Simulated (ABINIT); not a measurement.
# Quasiparticle gap of BeTe (F-43m) in ABINIT

Wanted: ground state, empty states, screening and self-energy for BeTe (F-43m).

Method: PBE and many-body steps on it, plane waves, in ABINIT 10.8.3.

**Experimental background.**

- Gap 2.7 eV: absolute (indirect, Gamma to X) gap; bulk crystal (quoted from earlier experiment) (quoted in “The band structure of BeTe - a combined experimental and theoretical study”, 1997, arxiv:cond-mat/9712266).

- Gap 2.8 eV: absolute (indirect, Gamma to X) gap, second literature value; film (quoted from earlier experiment) (quoted in “The band structure of BeTe - a combined experimental and theoretical study”, 1997, arxiv:cond-mat/9712266).

Most raw output is cut from this account.

## (1) Set-up

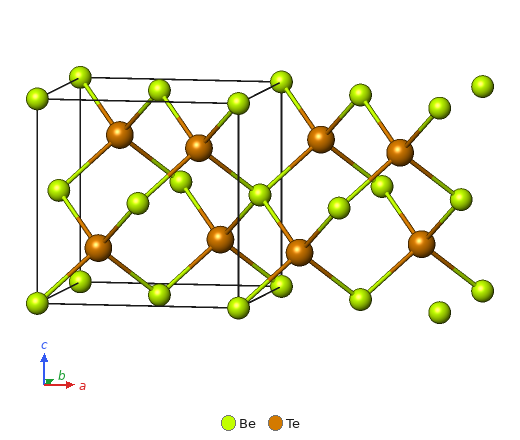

The cell as given, slightly off an axis (beryllium green, tellurium orange). 2×1×1 cells are drawn. This picture shows the conventional cell, with its axes. Bonds to atoms that aren't drawn are left out. Some periodic images of atoms are drawn too.

The cell and positions are those that the Materials Project relaxed with its own functionals (PBE, PBE+U or r2SCAN), kept fixed. Spin-orbit coupling is left out unless a step names it.

## (2) Ground state

This step: ABINIT 10.8.3; DFT, PBE, plane waves, norm-conserving pseudopotentials.

The ground-state density comes first.

The input, run.abi:

```
acell 3*1.0 Angstrom
rprim 
  -0.000000000000 2.831458787600 2.831458787600
  2.831458787600 0.000000000000 2.831458787600
  2.831458787600 2.831458787600 0.000000000000
ntypat 2
znucl 4 52
natom 2
typat 1 2
xred 
  0.000000000000 0.000000000000 0.000000000000
  0.750000000000 0.750000000000 0.750000000000
pp_dirpath "pseudos"
pseudos "Be.upf, Te.upf"
ecut 49
ngkpt 6 6 6
nshiftk 1
shiftk 0 0 0
kptopt 1
chksymbreak 0
nband 19
occopt 1
tolvrs 1e-10
nstep 60
prtwf 0
optforces 0
optstress 0
indata_prefix "in"
outdata_prefix "out"
tmpdata_prefix "tmp"
```

On the command line:

```bash
$ OMP_NUM_THREADS=1 mpirun -n 8 abinit run.abi > log
```

Wall time 18 s (8 MPI ranks of Arm Neoverse N1, shared host); peak memory 0.66 GiB; 2.3 min of CPU time.

This step gave:

| Item | Value |
| --- | --- |
| total energy | -8018.1531 eV |
| gap | 2.027 eV |
| k of the valence top | 0, 0, 0 |
| k of the conduction bottom | 0.5, 0.5, 0 |
| least direct gap | 3.644 eV |

The gap is indirect, with the least direct gap 1.62 eV higher.

## (3) Bands along the symmetry lines

Levels along a band path, at the cheap level, show where the edges lie and whether the meshes to come will hold them.

The input, run.abi:

```
acell 3*1.0 Angstrom
rprim 
  -0.000000000000 2.831458787600 2.831458787600
  2.831458787600 0.000000000000 2.831458787600
  2.831458787600 2.831458787600 0.000000000000
ntypat 2
znucl 4 52
natom 2
typat 1 2
xred 
  0.000000000000 0.000000000000 0.000000000000
  0.750000000000 0.750000000000 0.750000000000
pp_dirpath "pseudos"
pseudos "Be.upf, Te.upf"
ecut 49
iscf -2
irdden 1
kptopt 0
nkpt 50
kpt 
  0.00000000 0.00000000 0.00000000
  -0.06250000 -0.06250000 0.00000000
  -0.12500000 -0.12500000 0.00000000
  -0.18750000 -0.18750000 0.00000000
  -0.25000000 -0.25000000 0.00000000
  -0.31250000 -0.31250000 0.00000000
  -0.37500000 -0.37500000 0.00000000
  -0.43750000 -0.43750000 0.00000000
  -0.50000000 -0.50000000 0.00000000
  -0.48437500 -0.48437500 0.03125000
  -0.46875000 -0.46875000 0.06250000
  -0.45312500 -0.45312500 0.09375000
  -0.43750000 -0.43750000 0.12500000
  -0.42187500 -0.42187500 0.15625000
  -0.40625000 -0.40625000 0.18750000
  -0.39062500 -0.39062500 0.21875000
  -0.37500000 -0.37500000 0.25000000
  -0.37500000 0.00000000 0.37500000
  -0.32812500 0.00000000 0.32812500
  -0.28125000 0.00000000 0.28125000
  -0.23437500 0.00000000 0.23437500
  -0.18750000 0.00000000 0.18750000
  -0.14062500 0.00000000 0.14062500
  -0.09375000 0.00000000 0.09375000
  -0.04687500 0.00000000 0.04687500
  0.00000000 0.00000000 0.00000000
  0.00000000 0.00000000 0.06250000
  0.00000000 0.00000000 0.12500000
  0.00000000 0.00000000 0.18750000
  0.00000000 0.00000000 0.25000000
  0.00000000 0.00000000 0.31250000
  0.00000000 0.00000000 0.37500000
  0.00000000 0.00000000 0.43750000
  -0.00000000 -0.00000000 0.50000000
  -0.06250000 -0.03125000 0.46875000
  -0.12500000 -0.06250000 0.43750000
  -0.18750000 -0.09375000 0.40625000
  -0.25000000 -0.12500000 0.37500000
  -0.31250000 -0.15625000 0.34375000
  -0.37500000 -0.18750000 0.31250000
  -0.43750000 -0.21875000 0.28125000
  -0.50000000 -0.25000000 0.25000000
  -0.50000000 -0.28125000 0.21875000
  -0.50000000 -0.31250000 0.18750000
  -0.50000000 -0.34375000 0.15625000
  -0.50000000 -0.37500000 0.12500000
  -0.50000000 -0.40625000 0.09375000
  -0.50000000 -0.43750000 0.06250000
  -0.50000000 -0.46875000 0.03125000
  -0.50000000 -0.50000000 0.00000000
istwfk *1
nband 21
nbdbuf 2
tolwfr 1e-08
nstep 40
prtwf 0
prtvol 0
indata_prefix "in"
outdata_prefix "out"
tmpdata_prefix "tmp"
```

Wall time 24 s (8 MPI ranks); peak memory 0.59 GiB; 3 min of CPU time.

This step gave:

```
gap                        : 2.027 eV
k of the valence top       : 0, 0, 0
k of the conduction bottom : -0.5, -0.5, 0
least direct gap           : 3.644 eV
```

The gap is 2.027 eV, as in the run before at this level.

The electronic bands at the labelled points (eV, zero at the top of the highest filled band):

```
    point  band 11  band 12  band 13  band 14  band 15  band 16  band 17  band 18
        Γ   -12.19     0.00     0.00     0.00     3.64     3.64     3.64     3.71
        X   -10.42    -5.02    -2.58    -2.58     2.03     2.71     9.64     9.64
        U   -10.44    -4.67    -3.78    -2.17     2.75     5.28     7.86     8.13
jump to K   -10.44    -4.67    -3.78    -2.17     2.75     5.28     7.86     8.13
        Γ   -12.19     0.00     0.00     0.00     3.64     3.64     3.64     3.71
        L   -10.89    -5.43    -1.10    -1.10     3.05     4.62     4.62     7.84
        W   -10.39    -4.50    -3.60    -3.12     5.30     5.54     5.60     6.15
        X   -10.42    -5.02    -2.58    -2.58     2.03     2.71     9.64     9.64
```

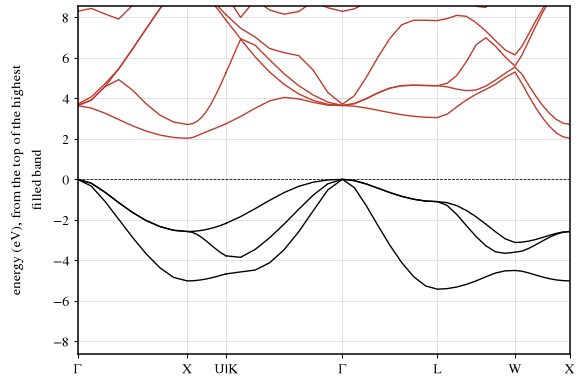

Electronic bands along the path; lines of filled and empty bands in two colours.

## (4) Empty states on the mesh, 4×4×4 mesh, 140 bands

The sums over transitions need many empty states on a uniform mesh; this step solves for them.

The input, run.abi:

```
acell 3*1.0 Angstrom
rprim 
  -0.000000000000 2.831458787600 2.831458787600
  2.831458787600 0.000000000000 2.831458787600
  2.831458787600 2.831458787600 0.000000000000
ntypat 2
znucl 4 52
natom 2
typat 1 2
xred 
  0.000000000000 0.000000000000 0.000000000000
  0.750000000000 0.750000000000 0.750000000000
pp_dirpath "pseudos"
pseudos "Be.upf, Te.upf"
ecut 49
ngkpt 4 4 4
nshiftk 1
shiftk 0 0 0
kptopt 1
chksymbreak 0
irdden 1
istwfk *1
nband 140
prtvol 0
optdriver 6
gwr_task "HDIAGO"
paral_kgb 0
occopt 1
indata_prefix "in"
outdata_prefix "out"
tmpdata_prefix "tmp"
```

Elapsed: 3.7 min, on 8 MPI ranks; peak memory 11 GiB.

Numbers from this step:

| Quantity | Value |
| --- | --- |
| gap | 2.027 eV |
| k of the valence top | 0, 0, 0 |
| k of the conduction bottom | 0.5, 0.5, 0 |
| least direct gap | 3.644 eV |
| k points computed | 8 |
| lowest point of the top converged band, above the valence top | 96.8185 eV |

On this mesh the gap is 2.027 eV.

## (5) Screening, 4×4×4 mesh, 132 bands, screening to 163.3 eV

The RPA dielectric matrix is built and inverted for each q.

This step: RPA screening on PBE, plane waves, norm-conserving pseudopotentials.

run.abi, as its differences from that of step 4:

```diff
@@ -20,10 +20,11 @@
 chksymbreak 0
-irdden 1
 istwfk *1
-nband 140
-prtvol 0
-optdriver 6
-gwr_task "HDIAGO"
-paral_kgb 0
 occopt 1
+irdwfk 1
+optdriver 3
+nband 132
+ecuteps 6
+inclvkb 2
+awtr 1
+symchi 1
 indata_prefix "in"
```

The job ended after 83 s (8 MPI ranks; peak memory 1.9 GiB; 10 min of CPU time).

Numbers from this step:

```
ε∞ with local fields, on this mesh, along the program's q direction : 8.995
the same without local fields                                       : 10.32
plasma frequency                                                    : 29.16 eV
plane waves in the screening matrix                                 : 181
```

Local fields lower ε∞ by 13 %. On a Γ-centred mesh this coarse the value itself is usually too large, while a short band sum pulls it down.

## (6) Self-energy, 4×4×4 mesh, 132 bands, screening to 163.3 eV

The self-energy is evaluated for the states that the input lists, and the levels follow from it, in one-shot runs by the linearised quasiparticle equation.

This step: G0W0 on PBE, plane waves, norm-conserving pseudopotentials.

run.abi, as its differences from that of step 5:

```diff
@@ -23,8 +23,17 @@
 irdwfk 1
-optdriver 3
+optdriver 4
 nband 132
+gwcalctyp 0
+ecutsigx 49
+symsigma 1
+nkptgw 2
+kptgw 
+  0.0000000000 0.0000000000 0.0000000000
+  0.5000000000 0.5000000000 0.0000000000
+bdgw 
+  12 17
+  13 16
 ecuteps 6
-inclvkb 2
-awtr 1
-symchi 1
+irdscr 1
+ppmodel 1
 indata_prefix "in"
```

The job ended after 12 s (8 MPI ranks; peak memory 1.5 GiB; 88 s of CPU time).

Numbers from this step:

```yaml
g0w0_gap_on_the_points_computed: 2.806 eV
starting_gap_on_the_mesh: 2.027 eV
k_of_the_valence_top: 0, 0, 0
k_of_the_conduction_bottom: 0.5, 0.5, 0
z_at_the_valence_top: 0.804
z_at_the_conduction_bottom: 0.817
least_direct_g0w0_gap_on_the_computed_points: 4.677 eV
```

The gap on the mesh goes from 2.03 eV to 2.81 eV, a correction of +0.78 eV.

Limits: finite bands, cutoff and mesh; no spin-orbit coupling; coarse k mesh. v1 is the top filled band, c1 the lowest empty one. The levels before and after the correction (eV, zero at the valence-band top of each column):

```
           conduction bottom  valence top
Kohn-Sham               2.03         0.00
     G0W0               2.81         0.00
```

```
                       level  energy (eV)
Kohn-Sham            Γ v3-v1        0.000
Kohn-Sham            Γ c1-c3        3.644
Kohn-Sham  (0.5 0.5 0) v2-v1       -2.578
Kohn-Sham     (0.5 0.5 0) c1        2.027
Kohn-Sham     (0.5 0.5 0) c2        2.710
     G0W0            Γ v3-v1        0.000
     G0W0            Γ c1-c3        4.677
     G0W0  (0.5 0.5 0) v2-v1       -2.758
     G0W0     (0.5 0.5 0) c1        2.806
     G0W0     (0.5 0.5 0) c2        3.566
```

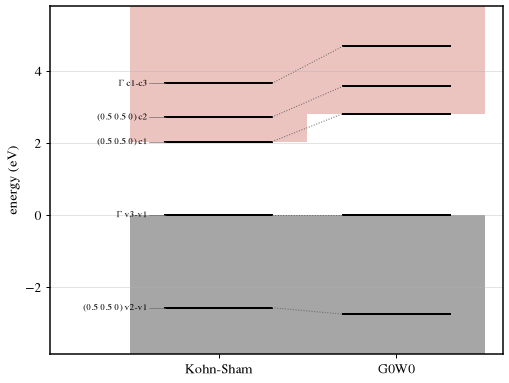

Levels before and after the correction. Shaded: valence and conduction bands.

## (7) Where the time went

Times are wall times on 8 MPI ranks of Arm Neoverse N1, shared host. The host was busy with other work, so they are no guide to cost.

```
                          step     time  share  memory (GiB)
                  ground state     18 s    5 %          0.66
bands along the symmetry lines     24 s    7 %          0.59
      empty states on the mesh  3.7 min   62 %            11
                     screening     83 s   23 %           1.9
                   self-energy     12 s    3 %           1.5
```

## (8) Summary of results

```
PBE gap              : 2.03 eV, indirect
G0W0 gap on the mesh : 2.81 eV
GW settings          : 4×4×4 mesh, 132 bands, screening to 163.3 eV, Godby-Needs plasmon pole
known limits         : not at the basis limit; no spin-orbit coupling; coarse k mesh
```

What this shows: G0W0 moves the gap on the mesh from 2.03 eV to 2.81 eV (+0.78 eV), with Z of 0.80 and 0.82 at the edges. Local fields lower the RPA ε∞ on this mesh from 10.32 to 8.99; a Γ-centred mesh this coarse tends to raise both, most where the direct gap is narrow, while a short band sum lowers them. Only 2 of the mesh's irreducible points were corrected, so a valley elsewhere could overtake. The dearest step here is «empty states on the mesh». Against experiment, by G0W0@PBE: the gap of 2.81 eV lies +0.11 eV from the measured 2.7 eV (indirect, quoted 1997); the gap of 2.81 eV lies +0.01 eV from the measured 2.8 eV (indirect, quoted 1997). The calculation has static nuclei and no excitons; a measured gap holds zero-point and thermal motion, which mostly lowers it. With atoms this heavy the missing spin-orbit coupling can matter too. Bands and cutoff are finite, so the gap is not at the basis limit. The miss can reach some tenths of an eV and take either sign; the mesh is an error of its own. In the G0W0 run levels were corrected at 2 k points alone, so a gap called «on the mesh» is the least over those, and an edge elsewhere would be missed. The 4×4×4 mesh is coarse for this cell, which bears on the long-range parts of exchange and screening.

[Paths, hosts, dates, memory and timing lines, banners, echoed tables and standing remarks are left out of the program output.]

[Logs are printed without paths, hosts, clocks, repeated set-up lines and the standing remarks that a program may print on its own settings, such as how far it seeks lower states.]

[Runs of the session that timed out or met a known fault of the program may be left out.]

[Hosts, paths, dates, database ids (printed as entryN), source tags and the programs' standing remarks are cut or masked in the printed files.]

[G0W0 gaps are taken among the corrected bands and points alone; a level outside them can change the order at an edge.]

[Where the unnamed code stands beside ABINIT at settings called matched, ABINIT's density can come from a denser mesh and the files from another edition; pairs whose starting gaps differed by over 0.03 eV were left out, so agreement reads better than it is.]
